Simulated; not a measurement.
# Charge state −1 of Y_Ga in GaN (P6_3mc), part 2 of 2

How does the lattice of GaN (P6_3mc) respond to Y_Ga at charge −1, and which states lie at the filling edge? The model is a cell of 72 host atoms with 1 Ga taken out and 1 Y put in.

Plane-wave PAW DFT, r2SCAN; relaxation and single points of a defect supercell at fixed charge in a uniform background.

So far: The structure; Relaxing the atoms, r2SCAN.

**2. Relaxing the atoms, r2SCAN (continued)**

Level of this step: plane-wave PAW DFT, r2SCAN; relaxation of all atoms of a defect supercell at fixed charge in a uniform background; PAW set soft_1.

Step by step:

```
step  energy less that of the first step (eV)  largest force component (eV/Å)
   1                                   0.0000                          7.6028
   2                                  -3.6429                          1.5690
   3                                  -4.1852                          0.2017
   4                                  -4.1953                          0.1283
   5                                  -4.1974                          0.0598
   6                                  -4.1981                          0.0046
   7                                  -4.1981                          0.0046
```

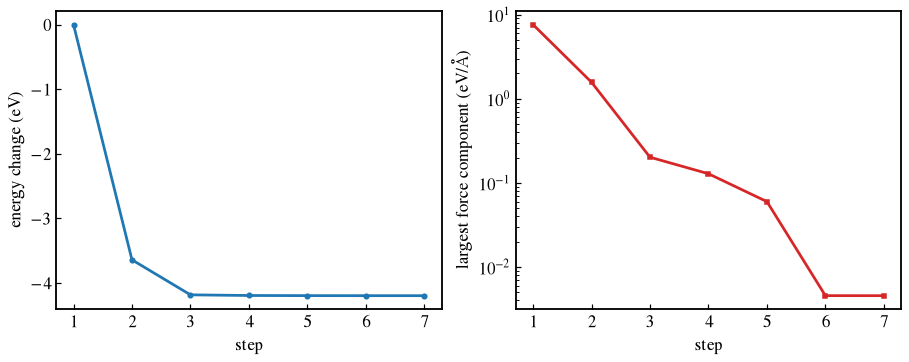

Energy and largest force along the relaxation.

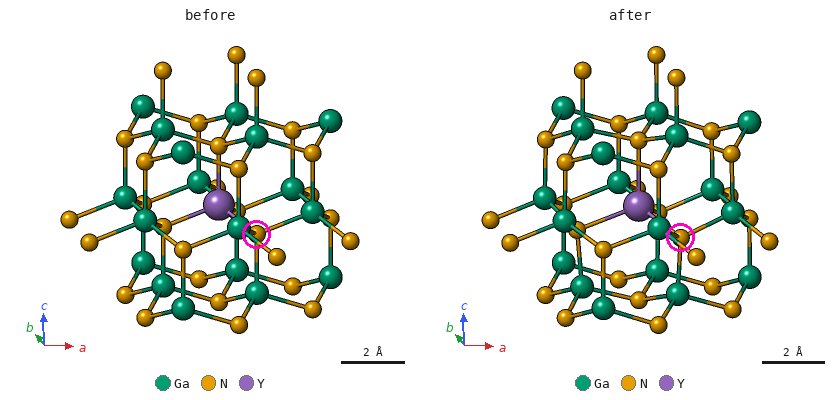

Before and after: the atoms that start within 5 Å of the centre. N35, which moves most, is ringed if it is among them.

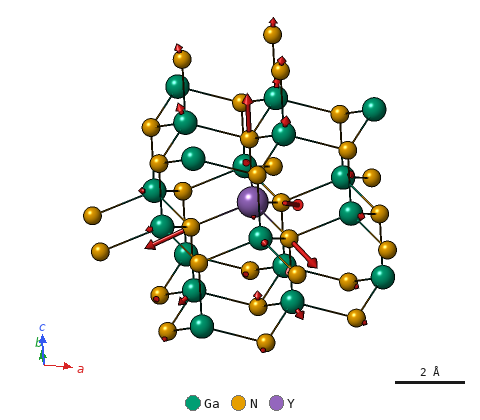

Displacements in the relaxation from the typed sites near the centre, exaggerated, the mean shift taken out; the longest in the cell stands for 0.23 Å.

The atoms that moved most (Å, from the sites as typed, ahead of the random displacement, the mean shift of all atoms taken out):

```
atom      dx      dy      dz  length
 N35   0.187  -0.106  -0.083   0.230
 N11  -0.184  -0.101  -0.087   0.227
 N43  -0.003   0.207  -0.085   0.224
 N40   0.001   0.000   0.214   0.214
Ga33   0.047  -0.027  -0.043   0.069
Ga37   0.019  -0.011   0.064   0.068
Ga13  -0.017  -0.009   0.064   0.066
Ga45   0.000   0.019   0.063   0.066
```

The largest force component ends at 0.0046 eV/Å, within the tolerance of 0.02 eV/Å. The energy fell by 4.20 eV, counted from the randomly displaced start.

Neighbours of Y34 at the end:

```
atom  distance (Å)
 N35         2.161
 N11         2.165
 N43         2.170
 N40         2.190
 N36         3.154
Ga26         3.215
 Ga2         3.216
Ga33         3.220
Ga58         3.221
 Ga9         3.222
Ga10         3.224
Ga41         3.225
Ga66         3.227
Ga42         3.228
Ga37         3.257
Ga13         3.259
```

**3. Levels and charges at this geometry**

Defect states can disperse in a cell of this size, so the energy is taken again at a 2×2×2 shifted mesh, on the relaxed structure. This run also reports how far each state near the gap is spread, and the spin density at the nuclei.

The sampling is now a 2×2×2 shifted mesh.

File qm1_M1.point/input.yaml:

```yaml
crystal:
  checkpoint: "../qm1_M1.relax.run"
  host: checkpoint
total_charge: -1
basis:
  ecutwfc: 500
  xc_grid: 2
hamiltonian:
  xc: r2scan
  pseudopotentials: { kind: paw, paw: { folder: soft_1 } }
kpoints:
  mp_grid: { grid: [2, 2, 2], shift: [0.5, 0.5, 0.5] }
magnetization:
  spin_polarized: true
  initial_magnetization: 1
  spin_locking: { lock_magnetization: hard }
scf:
  occupations: { method: fermi_dirac, width: 0.01 }
  max_iter: 100
output:
  forces: true
  eigenvalues: true
  charged_corrections:
    epsilon: [5.83, 5.83, 6.02]
    static_epsilon: [10.1, 10.1, 11.19]
    defect_position: [0.444444, 0.555556, 0.499553]
  eigenstates: { localisation: true }
  populations: true
  efg: {}
  band_densities: [{ bands: [v1, v1] }, { bands: [c1, c1] }]
  write_density: true
  write_potential: true
  volumetric_format: npy
checkpoint:
  read: "../qm1_M1.relax.run"
  write: "../qm1_M1.point.run"
  compress: false
  write_wavefunctions: false
  write_every: 100000
```

On the command line:

```bash
dft run input.yaml --threads 8 --pin off --max-ram 15073MiB --backend cpu --events-out ev --progress --plain --runs-dir out
```

Numbers of over 12 decimals in the logs are rounded to 6 here.

Log:

```text
[...]
crystal.checkpoint: the structure is that of <dir>, a `relax` run, at its step 7: its result, under r2scan at a charge of -1 e; 72 atoms read, 0 with a starting moment; crystal.structure_sha256 for this input is
Y: output.efg is read without spin–orbit coupling, which moves field gradients at and beside such atoms by some per cent and up to a factor of two; PAW files take it under magnetization.noncollinear and magnetization.spin_orbit
[...]
Crystal: 72 atoms, lattice volume = 818.845 Å³
Basis set: ecut = 500 eV, 20899 PW (Γ), exchange–correlation on 144×144×160 points (8 copies of the dense FFT grid, shifted against one another)
Bands: 396, of which v1, the nominal top of the filled ones, is band 324 counted from 1 (323 counted from 0)
Symmetry: 1 space group operations
[...]
k-points: 4 of 8 (time reversal used)
[...]
Stability of the state it starts from, as read at its close in the collinear treatment: not read, because the mixer in use, unlike msr1, does not test its closes by its own steps (another_mixer); its run was given moments
Starting moments: Σ|m| = 1 μB on 72 of 72 sites; this step starts from the density that it was given
[...]
SCF iter  10: F=-150407.134622 eV  HF=-150407.134622 eV  |F-HF|=7.97e-9  |Δ(HF+E_count)|=   1.55e-8  Δρ=1.33e-6 (↑1.28e-6 ↓1.33e-6)  dr2=2.93e-8  dr2_τ=1.84e-10  dr2_m=4.08e-10  M=1.000 μB ∫|m|=1.088 μB  ethr=1.11e-11  ⟨swp⟩=6.0  Hψ=14451  notcnv=0
SCF 1 converged in 10 iterations: F = -150407.134622 eV  dr2 = 2.93e-8
[...]
this state was not tested for a lower state beside it, because the mixer in use, unlike msr1, does not test its closes by its own steps (another_mixer; see scf.mixing.algorithm and scf.lower_state_search)
SCF converged after 10 iterations
Magnetization: 1.0000 μB (324.0000 up, 323.0000 down)
Absolute magnetization: 1.0418 μB (∫|ρ↑−ρ↓|, with the PAW one-centre terms)
[...]
Per-site moments (μB) at R_I (Å): [(0.00210349, 0.800636), (0.00184418, 0.788613), (0.016984, 0.803799), [... 69 left out ...]
Free energy (F): -150407.134622 eV
[...]
Internal energy: -150407.134622 eV  (E = F + TS)
E sigma→0 (E₀):  -150407.134622 eV
Fermi energy:    13.202964 (↑ 13.817241, ↓ 11.232599) eV
[...]
--- Forces (eV/Å), atoms counted from 1 ---
  atom   1  Ga    -0.01393446     0.01128864     0.00114576
  atom   2  Ga     0.02614419     0.02076170     0.00569993
  [... 8 atoms left out ...]
  atom  11  N      0.04988089    -0.06874493     0.04598277
  [... 14 atoms left out ...]
  atom  26  Ga     0.02545469     0.01208100     0.00219812
  [... 7 atoms left out ...]
  atom  34  Y     -0.05474356     0.11713665    -0.08091460
  atom  35  N      0.02875028    -0.03663380    -0.02315429
  atom  36  N     -0.00508071     0.00619810     0.01891877
  [... 3 atoms left out ...]
  atom  40  N     -0.01026293    -0.00357006     0.03264002
  [... 2 atoms left out ...]
  atom  43  N      0.06782853    -0.05045092     0.05602957
  [... 14 atoms left out ...]
  atom  58  Ga    -0.02013522    -0.01263857     0.00758603
  [... 7 atoms left out ...]
  atom  66  Ga    -0.01673399    -0.05969380     0.01183668
  [... 6 atoms left out ...]
  max |Σ_I F_I| component: 4.86e-3 eV/Å
--- PAW observables at the nuclei: V_zz in 10²¹ V/m², potentials from the cell's mean, atoms counted from 1 ---
  [... 2 lines on atoms farther from the defect left out ...]
  atom   2  Ga V_zz =    +2.424083   η = 0.6345   by run symmetry: allowed
            electrostatic potential = -4135.506303 V   contact ρ = 191345.851850 e/Å³   contact ρ_s (e/Å³): all electrons +0.644088, valence +0.634991
  [... 16 lines on atoms farther from the defect left out ...]
  atom  11  N  V_zz =    -5.284885   η = 0.0070   by run symmetry: allowed
[...]
atom  26  Ga V_zz =    +2.339627   η = 0.6553   by run symmetry: allowed
[...]
atom  34  Y  V_zz =    -0.559995   η = 0.7491   by run symmetry: allowed
[...]
atom  35  N  V_zz =    -5.257186   η = 0.0228   by run symmetry: allowed
[...]
atom  36  N  V_zz =    +0.125848   η = 0.9875   by run symmetry: allowed
[...]
atom  40  N  V_zz =    -5.128354   η = 0.0240   by run symmetry: allowed
[...]
atom  43  N  V_zz =    -5.232517   η = 0.0086   by run symmetry: allowed
[...]
atom  58  Ga V_zz =    +2.351679   η = 0.6667   by run symmetry: allowed
[...]
atom  66  Ga V_zz =    +2.430525   η = 0.6200   by run symmetry: allowed
[...]
F Makov-Payne    = n/a  (the rows are of the electrons' constant alone; dft place-levels tells what screens the charge)
[...]
--- Band table (eV; the first three rows and the last of 8) ---
[...]
[... further k-points left out ...]
--- Löwdin populations: 72 sites ---
  site symbol       q [e]    m [muB]
     0     Ga     12.1668     0.0110
     1     Ga     12.1834     0.0108
  [... 8 atoms left out ...]
    10      N      5.8231     0.0120
  [... 14 atoms left out ...]
    25     Ga     12.1826     0.0099
  [... 7 atoms left out ...]
    33      Y     10.0065     0.0187
    34      N      5.8230     0.0115
    35      N      5.8295     0.0202
  [... 3 atoms left out ...]
    39      N      5.8285     0.0133
  [... 2 atoms left out ...]
    42      N      5.8236     0.0121
  [... 14 atoms left out ...]
    57     Ga     12.1820     0.0099
  [... 7 atoms left out ...]
    65     Ga     12.1828     0.0106
  [... 6 atoms left out ...]
  spilling = 0.001792 (of n_electrons = 647.000000)
--- Band densities, each state counted as filled ---
  window                                       electrons  max residual (eV)  cut levels
  bands: [v1, v1]                    1.000000 + 1.000000             1.8e-4           0
  bands: [c1, c1]                    1.000000 + 1.000000             3.0e-4           0
```

It took 3.8 min on 8 threads of Arm Neoverse V2, shared host; peak memory 9.8 GiB; 29 min of CPU time.

Under r2SCAN at a 2×2×2 shifted mesh the largest force component on this structure is 0.12 eV/Å, so it isn't at rest in these settings.

States next to the filling edge at the first k-point, on the run's own zero (eigenstates.tsv). The participation number counts the atoms that a state is spread over, of 72; bands count from 0.

```
spin  band  energy (eV)  occupation  participation  largest share on  share
down   317        9.031        1.00           36.1               N11   0.09
down   318        9.098        1.00           38.5               N43   0.07
down   319        9.184        1.00           30.9               N11   0.09
down   320        9.277        1.00           37.1               N35   0.07
down   321        9.351        1.00           40.8               N43   0.05
down   322        9.421        1.00           21.3               N35   0.12
down   323       13.541        0.00           68.5               N19   0.02
down   324       14.235        0.00           53.5               Y34   0.06
down   325       14.335        0.00           59.8               N36   0.03
down   326       14.462        0.00           59.2               Y34   0.06
down   327       14.558        0.00           54.4               Y34   0.07
  up   318        9.072        1.00           38.1               N43   0.07
  up   319        9.158        1.00           30.9               N11   0.09
  up   320        9.251        1.00           37.5               N35   0.07
  up   321        9.325        1.00           40.2               N43   0.05
  up   322        9.398        1.00           20.6               N35   0.13
  up   323       13.484        1.00           68.4               N19   0.02
  up   324       14.183        0.00           54.3               Y34   0.05
  up   325       14.282        0.00           59.8               N36   0.03
  up   326       14.418        0.00           58.8               Y34   0.06
  up   327       14.513        0.00           55.5               Y34   0.06
  up   328       14.649        0.00           58.9               N64   0.03
```

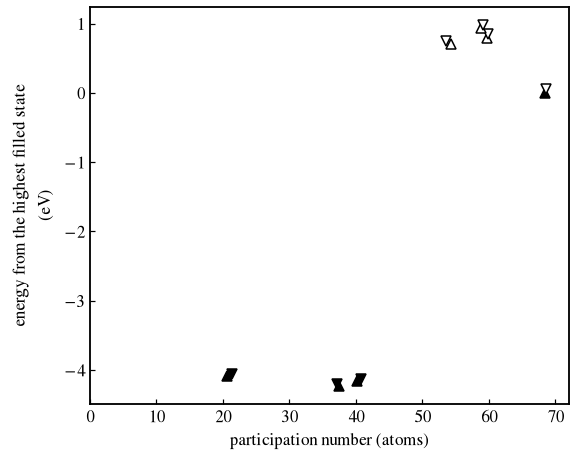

States next to the filling edge at the first k-point: energy against spread. Filled marks are occupied, open marks empty; triangles up and down are the spins.

Valence electrons by atom (Löwdin), nearest atoms first, with the excess over far atoms of the same element, which can also hold differences between inequivalent host sites (the log counts sites from 0):

```
atom  distance from the centre (Å)  electrons  excess
 Y34                          0.02     10.007       -
 N40                          2.17      5.829  -0.001
 N35                          2.17      5.823  -0.007
 N43                          2.17      5.824  -0.006
 N11                          2.18      5.823  -0.007
 N36                          3.18      5.830   0.000
Ga26                          3.22     12.183   0.018
Ga58                          3.22     12.182   0.017
```

The atoms' spheres hold 0.59 of the 1 μB, none over 0.02 μB.

Contact couplings A = (2/3) μ0 ge μB gN μN ρs / (2S h), for each element's most abundant magnetic isotope:

```
atom  isotope  distance from the centre (Å)  contact spin density (e/Å³)  A (MHz)
Ga18     69Ga                          5.51                        0.879    140.1
Ga53     69Ga                          5.51                        0.816    130.0
Ga38     69Ga                          5.16                        0.803    128.0
Ga29     69Ga                          5.51                        0.780    124.4
Ga61     69Ga                          5.51                        0.769    122.7
Ga37     69Ga                          3.24                        0.762    121.5
Ga45     69Ga                          3.24                        0.745    118.7
Ga13     69Ga                          3.24                        0.739    117.8
Ga21     69Ga                          4.50                        0.734    117.0
Ga17     69Ga                          4.51                        0.734    117.0
```

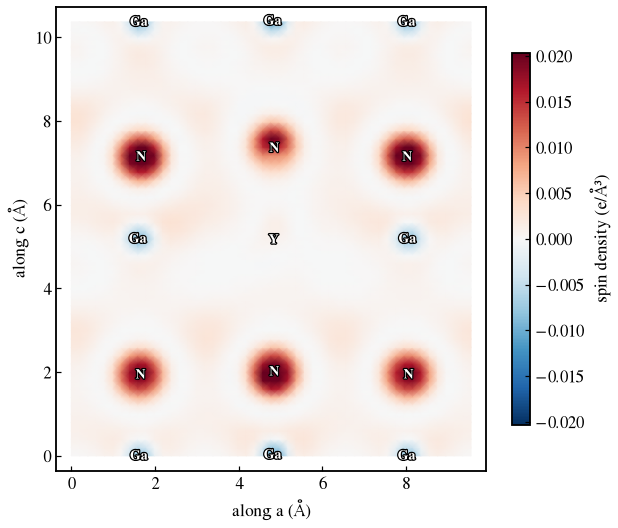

Spin density in the ac plane at fractional y = 0.556, through the centre, with atoms of Ga and N and Y within 0.45 Å of it.

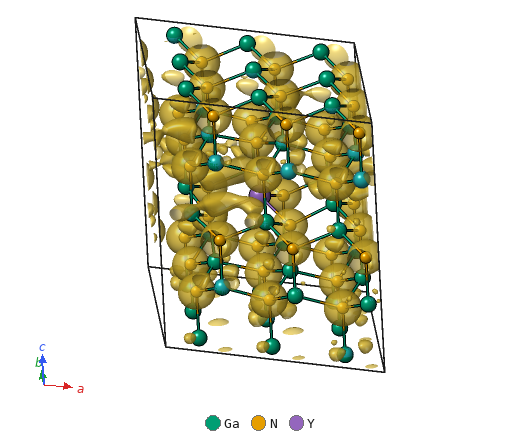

Surfaces of spin density = ±0.0023 e/Å³, which hold about 50 % of the integral of its size. The two colours are the two signs.

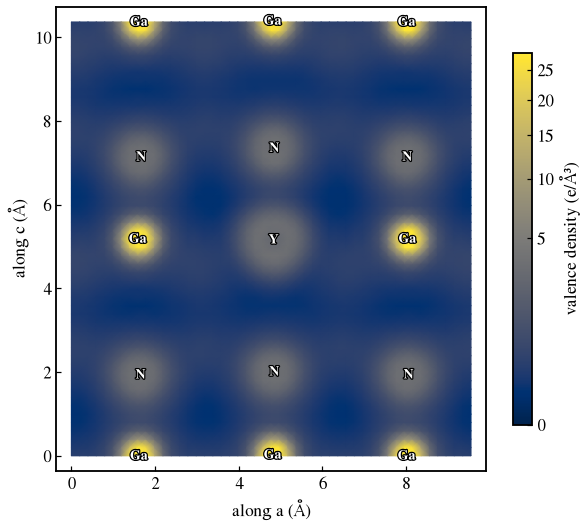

Valence density in the ac plane at fractional y = 0.556, through the centre, with atoms of Ga and N and Y within 0.45 Å of it. It is the smooth field of the valence electrons, not physical close to the nuclei. The colour scale is stretched toward low values.

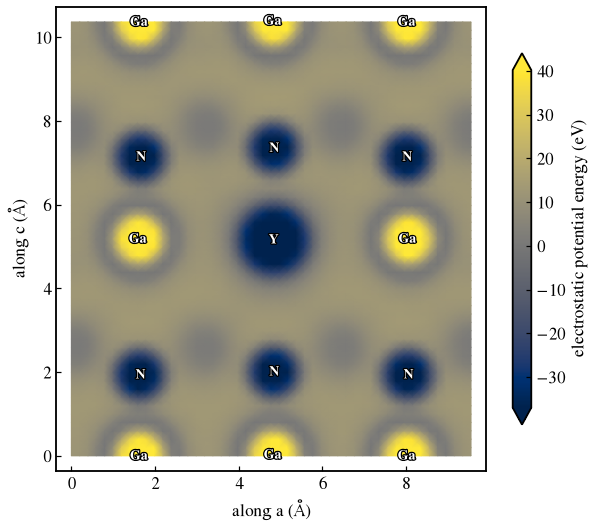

Electrostatic potential energy in the ac plane at fractional y = 0.556, through the centre, with atoms of Ga and N and Y within 0.45 Å of it. With pseudopotentials it is smooth inside the atoms' cores, unlike the true potential.

From the caveats of place-levels on the r2SCAN run of this state at a 2×2×2 shifted mesh, each cut to its opening words:

- charge −1 (1 μB): it parts from the run at its places by a charge that spreads by about 3.3 Å along one vector (1.4 Å or more is wide), by its potential at epsilon [5.83, 5.83, [...]
- charge −1 (1 μB): a band-filling correction moves a carrier to the host's band edge, which changes its energy by -1.294 eV
- charge −1 (1 μB): its displacements don't fall off away from the defect: farther atoms stand 0.013 Å off the host's places
- charge −1 (1 μB): its moments are held at its close (magnetization.spin_locking), by a field of 0.282 eV a Bohr magneton, and its energy and levels are of the state that this [...]
- charge −1 (1 μB): flagged: stability check not made

**4. Results**

```
charge                                                                 : −1
total moment                                                           : 1.00 μB, locked in the input
energy gained in the first finished relaxation of this state as set up : 4.20 eV, from the randomly displaced start
largest displacement from the ideal sites                              : 0.23 Å
neighbours of Y34                                                      : N 2.16, N 2.16, N 2.17, N 2.19, N 3.15, Ga 3.21, Ga 3.22, Ga 3.22, Ga 3.22, Ga 3.22, Ga 3.22, Ga 3.22, Ga 3.23, Ga 3.23 Å
move of Y34 off its site                                               : 0.02 Å
states at the filling edge                                             : highest filled above lowest empty
```

**Reading.** At charge −1 the cell relaxes by 4.20 eV from its start (a figure that depends in part on that start) in its first finished relaxation; after the last one (r2SCAN) atoms stand up to 0.23 Å from the ideal sites. place-levels (r2SCAN) holds charge −1 at 1 μB, and puts (0/−1) at 2.37 eV (with band filling) above the valence top, with a gap of 2.35 eV. The energy fell by 4.198 eV from the randomly displaced start; against the sites as typed, N35 ends farthest off, by 0.23 Å, once the mean shift is taken out. Against a neutral run at the same places, place-levels reads the difference in charge as wide (3.30 Å where it is widest against the cell, wide from 1.43 Å); the carrier so read can be that of either run. Under r2SCAN at a 2×2×2 shifted mesh, the highest filled level lies above the lowest empty one, over k-points or spin channels, under a smearing of 0.01 eV. Under r2SCAN at a 2×2×2 shifted mesh, the place-levels run that reads this state adds a band-filling term of -1.29 eV, which it does where it finds carriers beyond a band edge of the host. Under r2SCAN the spin or a carrier reads as spread out; as far as it is, those hyperfine couplings shrink as the cell grows and aren't those of a centre alone. Keep in mind: r2SCAN makes the gap too small and tends to spread out bound carriers; force components of up to 0.12 eV/Å remain in a run at the final settings.

[Logs are printed without paths, hosts, clocks, repeated set-up lines and the standing remarks that a program may print on its own settings, such as how far it seeks lower states.]

[Hosts, paths, dates, database ids (printed as entryN), source tags and the programs' standing remarks are cut or masked in the printed files.]

[A defect's name tells the site on which it was built; relaxed atoms can leave that site.]

[For some hosts the program warned that the k-mesh of the response run may be too coarse for force constants and the static dielectric constant; such warnings are not shown here.]
